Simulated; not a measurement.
# Structure of LaF₃

LaF₃ (space group P3̄c1, No. 165); a = 7.134 Å and c = 7.298 Å. Cell and atoms were relaxed with PBEsol.

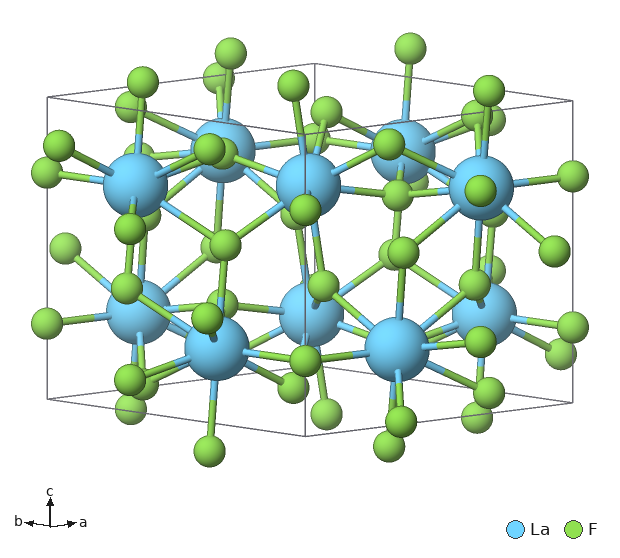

Thin lines mark the conventional cell. Atoms beyond the cell are drawn where they complete the neighbours of those inside.

## Questions

1. How many F atoms surround each La, and how far away?
2. And seen from F: to which atoms is it bound?
3. Which formula do these two numbers give?

## Answers

1. Nine F, seven at 2.40–2.46 Å and two at 2.60 Å.
2. To three La.
3. Each La has 9 bonds to F and each F has 3 to La, so there are 9/3 = 3 F for each La: LaF₃.

Run time: 72 s on 4 threads of Intel Xeon Platinum 8488C (Sapphire Rapids), shared host (cell relaxation, PBEsol, LaF3, 24 atoms, k-mesh 5×5×4, cutoff 420 eV).
